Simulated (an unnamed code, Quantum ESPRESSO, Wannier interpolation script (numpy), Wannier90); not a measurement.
# CdAu: spin Hall conductivity from Wannier functions, part 2 of 2

How well does CdAu turn a charge current into a spin current?

Quantum ESPRESSO and Wannier90; PBE, plane waves, spinors with spin–orbit coupling; Wannier interpolation.

So far. Step 2 (The state with spin–orbit coupling): The run, held to time reversal, converged; its Fermi energy lies at 18.71 eV on this program's zero. Step 6 (A variant): Wannier90 stops at any keyword that it doesn't know. The line has to be spelt as in its list of keywords or removed.

**8. Check of the interpolation**

Level of this step: PBE plane-wave DFT on spinors with spin-orbit coupling, PseudoDojo norm-conserving fully relativistic potentials; Wannier interpolation (Wannier90).

Before any sum the model is held against the path.

Input file w.win:

```
(the same file with)
geninterp = true
```

Run with:

```console
$ OMP_NUM_THREADS=1 postw90.x w > geninterp.out
```

Log:

```text
[excerpt: banners, tables of k-points and intermediate centres left out]
                                    SYSTEM
                                    ------
                              Lattice Vectors (Ang)
                    a_1     3.320000   0.000000   0.000000
                    a_2     0.000000   3.320000   0.000000
                    a_3     0.000000   0.000000   3.320000
                   Unit Cell Volume:      36.59437  (Ang^3)
                        Reciprocal-Space Vectors (Ang^-1)
                    b_1     1.892526   0.000000   0.000000
                    b_2     0.000000   1.892526   0.000000
                    b_3     0.000000   0.000000   1.892526
 *----------------------------------------------------------------------------*
 |   Site       Fractional Coordinate          Cartesian Coordinate (Ang)     |
 +----------------------------------------------------------------------------+
 | cd   1   0.50000   0.50000   0.50000   |    1.66000   1.66000   1.66000    |
 | au   1   0.00000   0.00000   0.00000   |    0.00000   0.00000   0.00000    |
 *----------------------------------------------------------------------------*
 *-------------------------------- POSTW90 -----------------------------------*
 |  Number of Wannier Functions               :                36             |
 |  Number of electrons per state             :                 1             |
 |  Scissor shift applied to conduction bands :             0.000             |
 |  Number of valence bands                   :       not defined             |
 |  Fermi energy (eV)                         :             0.000             |
 |  Output verbosity (1=low, 5=high)          :                 1             |
 |  Timing Level (1=low, 5=high)              :                 1             |
[... cut ...]
 |  Global interpolation k-points defined     :                 F             |
 *----------------------------------------------------------------------------*
 *----------------------------------------------------------------------------*
 *------------------------Generic Band Interpolation--------------------------*
 |  Compute Properties at given k-points      :                 T             |
 |  Calculate band gradients                  :                 F             |
 |  Write data into a single file             :                 T             |
 *----------------------------------------------------------------------------*
 *---------------------------------- K-MESH ----------------------------------*
 +----------------------------------------------------------------------------+
 |                    Distance to Nearest-Neighbour Shells                    |
 |                    ------------------------------------                    |
 |          Shell             Distance (Ang^-1)          Multiplicity         |
 |          -----             -----------------          ------------         |
 +----------------------------------------------------------------------------+
 | The b-vectors are chosen automatically                                     |
 | The following shells are used:                       1                     |
 +----------------------------------------------------------------------------+
 |                        Shell   # Nearest-Neighbours                        |
 |                        -----   --------------------                        |
 |                          1               6                                 |
 +----------------------------------------------------------------------------+
 | Completeness relation is fully satisfied [Eq. (B1), PRB 56, 12847 (1997)]  |
 +----------------------------------------------------------------------------+
 |                  b_k Vectors (Ang^-1) and Weights (Ang^2)                  |
 |                  ----------------------------------------                  |
 |            No.         b_k(x)      b_k(y)      b_k(z)        w_b           |
 |            ---        --------------------------------     --------        |
 +----------------------------------------------------------------------------+
 |                           b_k Directions (Ang^-1)                          |
 |                           -----------------------                          |
 |            No.           x           y           z                         |
 |            ---        --------------------------------                     |
 +----------------------------------------------------------------------------+
 Reading restart information from file w.chk :
 written on   at 20:31:48 ... done
 *---------------------------------------------------------------------------*
 |                      Generic Band Interpolation routines                  |
 *---------------------------------------------------------------------------*
 |                                All done.                                  |
 *---------------------------------------------------------------------------*
 *===========================================================================*
 *===========================================================================*
 All done: postw90 exiting
```

Wannier model against the run's bands. Electronic bands along the path, in eV, zero at the Fermi level; # counts the bands kept:

```csv
point,#7,#8,#9,#10,#11,#12,#13,#14
Γ,-3.78,-3.78,-3.12,-3.12,4.54,4.54,6.06,6.06
X,-4.40,-4.40,-3.69,-3.69,-2.56,-2.56,11.57,11.57
M,-3.04,-3.04,-2.03,-2.03,-1.60,-1.60,0.40,0.40
Γ,-3.78,-3.78,-3.12,-3.12,4.54,4.54,6.06,6.06
R,-3.22,-3.22,1.87,1.87,2.23,2.23,2.87,2.87
X,-4.40,-4.40,-3.69,-3.69,-2.56,-2.56,11.57,11.57
```

The same for DFT:

```
point     #7     #8     #9    #10    #11    #12   #13   #14
    Γ  -3.78  -3.78  -3.12  -3.12   3.73   3.73  5.15  5.15
    X  -4.40  -4.40  -3.69  -3.69  -2.56  -2.56  9.47  9.47
    M  -3.04  -3.04  -2.03  -2.03  -1.60  -1.60  0.40  0.40
    Γ  -3.78  -3.78  -3.12  -3.12   3.73   3.73  5.15  5.15
    R  -3.22  -3.22   1.87   1.87   2.23   2.23  2.87  2.87
    X  -4.40  -4.40  -3.69  -3.69  -2.56  -2.56  9.47  9.47
```

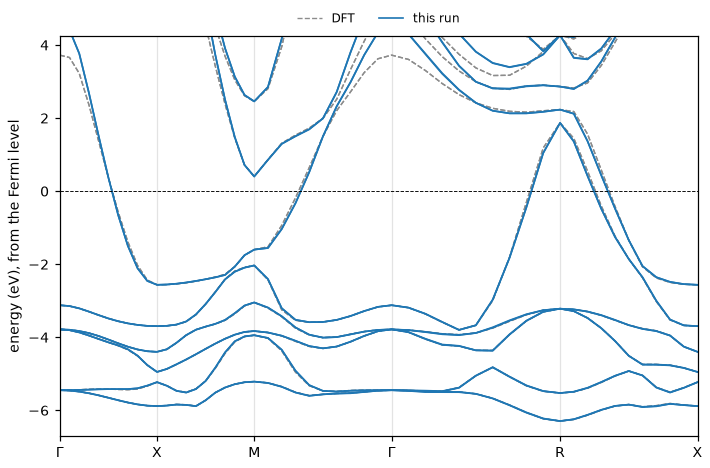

Electronic bands along the path; dashed: DFT.

Read from the output:

```
miss along the path near the Fermi energy, r.m.s.  : 0.0939 eV
miss along the path near the Fermi energy, largest : 0.1955 eV
```

**9. Sums over the zone**

Now the model is summed over the zone. Several meshes show the convergence; the finer ones use the symmetry of the state to skip equivalent points.

A script takes Wannier90's subspace and gauge as they are, with no iterations of its own, and reads the exact spin matrices. Pairs of states closer than 0.02 eV are damped in the spin and orbital sums (the key broadening serves the optics alone). Meshes are rounded to multiples of the Wannier mesh, and the results are averaged over the point group, which imposes its zeros and equalities. The key l_leaves_out drops the listed p shells from the orbital operator. 

Input file berry.in:

```
seed = w
model = wannier90
reduce_mesh = true
fermi_energy = 18.71194
temperature = 100
threads = 2
electrons = 23
meshes = 24 24 24  52 52 52  76 76 76
outer_window = 8.65 53.61
frozen_window = 8.65 21.71
l_leaves_out = 2 5  # p shells of the metals
broadening = 0.05
```

Run with:

```console
$ python berry.py berry.in
```

Log:

```text
Wannier interpolation of Berry-phase quantities

 bands 74, functions 36, k-points 64 (4 4 4), neighbours 6
 states in the outer window: 64 to 72; frozen: 22 to 28
 subspace: Omega_I = 26.3592 A^2 [...]; least singular value of the projections 2.17e-01; [...]; share on the trial orbitals 0.9876
 total spread 32.5492 A^2
   n      centre (A)                     spread (A^2)
   1    1.6591    1.6611    2.3243     1.0022
   2    1.7064    1.6414    2.3218     0.9991
   3    1.6596    1.6602    0.9950     0.9971
   4    1.6819    1.6532    0.9913     1.0020
   5    2.3258    1.6676    1.6604     1.0015
   6    0.9807    1.6593    1.6730     1.0180
[...]
sums are averaged over 96 operations of the point group (48 with time reversal)
 Fermi level of the model for 23 electrons at 100 K: 18.5231 eV (-189 meV from the typed one)
 model ready after 6 s

 anomalous Hall conductivity at the Fermi level (S/cm)
   mesh            T = 0: yz          zx          xy    |  T: yz          zx          xy       seconds   points summed
   24   24   24          0.0         0.0         0.0  |         0.0         0.0         0.0      19.2     13824
   52   52   52          0.0         0.0         0.0  |         0.0         0.0         0.0       7.6      5376
   76   76   76          0.0         0.0         0.0  |         0.0         0.0         0.0      19.6     14080
 mesh 24 24 24: spin Hall z:xy x:yz y:zx     261.3     261.3     261.3; orbital     241.2     241.2     241.2; Nernst   0.000   0.000   0.000
 mesh 52 52 52: spin Hall z:xy x:yz y:zx     260.3     260.3     260.3; orbital     239.9     239.9     239.9; Nernst   0.000   0.000   0.000
 mesh 76 76 76: spin Hall z:xy x:yz y:zx     258.8     258.8     258.8; orbital     239.8     239.8     239.8; Nernst   0.000   0.000   0.000
 largest part removed by the averaging on the shifted mesh 24 24 24 (noise of model and mesh): ahc 2, shc 15, ohc 3

 at the Fermi level, T = 100 K: states below 22.999, density of states 0.474 /eV a cell
[...]
plasma energies xx yy zz (eV):    8.356    8.356    8.356
[...]
spin Hall conductivity ((hbar/e) S/cm); rows current, columns field
   x         0.0        0.0        0.0
             0.0        0.0      258.8
             0.0     -258.8        0.0
   y         0.0        0.0     -258.8
             0.0        0.0        0.0
           258.8        0.0        0.0
   z         0.0      258.8        0.0
          -258.8        0.0        0.0
             0.0        0.0        0.0
 orbital (atom-centred) Hall conductivity ((hbar/e) S/cm); rows current, columns field
   x         0.0        0.0        0.0
             0.0        0.0      239.8
             0.0     -239.8        0.0
   y         0.0        0.0     -239.8
             0.0        0.0        0.0
           239.8        0.0        0.0
   z         0.0      239.8        0.0
          -239.8        0.0        0.0
             0.0        0.0        0.0
[...]
done after 52 s
```

Elapsed: 52 s, on 2 threads; peak memory 0.36 GiB; 1.7 min of CPU time.

The model misses the run's bands near the Fermi energy by more than 50 meV r.m.s. or 400 meV, so its sums are not taken as properties.

This step gave:

| Item | Value |
| --- | --- |
| least singular value of the projections | 0.2167 |
| miss along the path near the Fermi energy, r.m.s. | 0.0939 eV |
| miss along the path near the Fermi energy, largest | 0.1955 eV |

**10. Spin Hall conductivity by postw90**

postw90 gives one component by its own formula, as a check of size and sign.

Input file w.win:

```
(the same file with)
berry = true
berry_task = shc
shc_method = qiao
berry_kmesh = 12 12 12
shc_alpha = 1
shc_beta = 2
shc_gamma = 3
kubo_adpt_smr = false
kubo_smr_fixed_en_width = 0.1
fermi_energy_min = 17.7119
fermi_energy_max = 19.7119
fermi_energy_step = 0.1
```

Run with:

```console
$ OMP_NUM_THREADS=1 mpirun -n 2 postw90.x w > shc.out
```

Log:

```text
[excerpt: banners, tables of k-points and intermediate centres left out]
                                    SYSTEM
                                    ------
                              Lattice Vectors (Ang)
                    a_1     3.320000   0.000000   0.000000
                    a_2     0.000000   3.320000   0.000000
                    a_3     0.000000   0.000000   3.320000
                   Unit Cell Volume:      36.59437  (Ang^3)
                        Reciprocal-Space Vectors (Ang^-1)
                    b_1     1.892526   0.000000   0.000000
                    b_2     0.000000   1.892526   0.000000
                    b_3     0.000000   0.000000   1.892526
 *----------------------------------------------------------------------------*
 |   Site       Fractional Coordinate          Cartesian Coordinate (Ang)     |
 +----------------------------------------------------------------------------+
 | cd   1   0.50000   0.50000   0.50000   |    1.66000   1.66000   1.66000    |
 | au   1   0.00000   0.00000   0.00000   |    0.00000   0.00000   0.00000    |
 *----------------------------------------------------------------------------*
 *-------------------------------- POSTW90 -----------------------------------*
 |  Number of Wannier Functions               :                36             |
 |  Number of electrons per state             :                 1             |
 |  Scissor shift applied to conduction bands :             0.000             |
 |  Number of valence bands                   :       not defined             |
 |  Fermi energy     :      21 steps from   17.712 to   19.712 eV             |
 |  Output verbosity (1=low, 5=high)          :                 1             |
 |  Timing Level (1=low, 5=high)              :                 1             |
[... cut ...]
 +----------------------------------------------------------------------------+
 | Completeness relation is fully satisfied [Eq. (B1), PRB 56, 12847 (1997)]  |
 +----------------------------------------------------------------------------+
 |                  b_k Vectors (Ang^-1) and Weights (Ang^2)                  |
 |                  ----------------------------------------                  |
 |            No.         b_k(x)      b_k(y)      b_k(z)        w_b           |
 |            ---        --------------------------------     --------        |
 +----------------------------------------------------------------------------+
 |                           b_k Directions (Ang^-1)                          |
 |                           -----------------------                          |
 |            No.           x           y           z                         |
 |            ---        --------------------------------                     |
 +----------------------------------------------------------------------------+
 Reading restart information from file w.chk :
 written on   at 20:31:48 ... done
 Reading overlaps from w.mmn in get_AA_R
 Reading spin matrices from w.spn in get_SS_R : Created
 Reading spin matrices from w.spn in get_SHC_R : Created
 Reading overlaps from w.mmn in get_SHC_R
 Properties calculated in module  b e r r y
   * Spin Hall Conductivity
     Qiao's SHC (Phys.Rev.B 98.214402)
     Fermi energy scan
 Calculation started
   k-points       wall      diff
 Interpolation grid: 12 12 12
 Using fixed smearing
       fixed smearing width    0.100 eV
 Output data files related to Spin Hall conductivity:
   * w-shc-fermiscan.dat
 All done: postw90 exiting
```

T = 0 K, mesh [12, 12, 12]. Table of spin Hall conductivity, z:xy by shift of the Fermi energy, zero at the Fermi energy typed for the model:

```csv
shift of the Fermi energy (eV),"spin Hall conductivity, z:xy ((hbar/e) S/cm)"
-1.000,468
-0.900,448
-0.800,443
-0.700,264
-0.600,182
-0.500,271
-0.400,270
-0.300,259
-0.200,228
-0.100,147
0.000,132
0.100,154
0.200,32.9
0.300,334
0.400,327
0.500,399
0.600,397
0.700,1352
0.800,1348
0.900,-155
1.000,-180
```

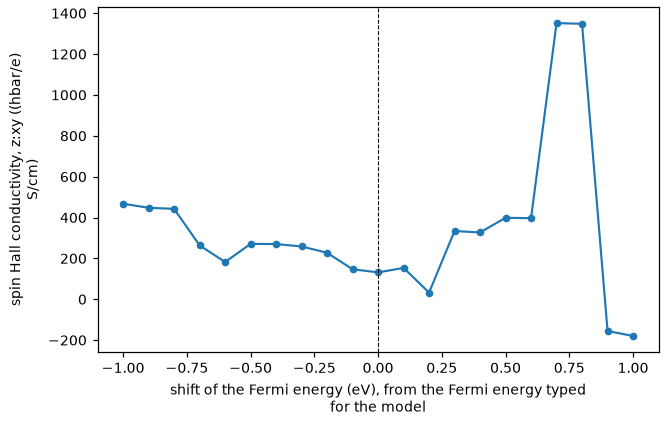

Spin Hall conductivity, z:xy, plotted against shift of the Fermi energy.

The scan is centred on the Fermi energy typed for the model. At zero temperature and on this coarse mesh it is a rough check.

**11. What came out**

```json
{
 "Hall conductivities": "none obtained"
}
```

In words: No Hall value is taken from this chain: the model missed its limits, as told above.

[Logs and program files are shortened in this print: banners, set-up blocks, solver, clock and traceback lines can be left out without a mark of their own.]

[Logs are printed without paths, hosts, clocks, repeated set-up lines and the standing remarks that a program may print on its own settings, such as how far it seeks lower states.]

[Hosts, paths, dates, database ids (printed as entryN), source tags and the programs' standing remarks are cut or masked in the printed files.]

[Where a cell is said to come from a database of computed structures, the database is the Materials Project.]

[Lattice constants of own cells that a recipe calls measured were typed without a cited source.]

[This study's Quantum ESPRESSO runs used version 7.5.]
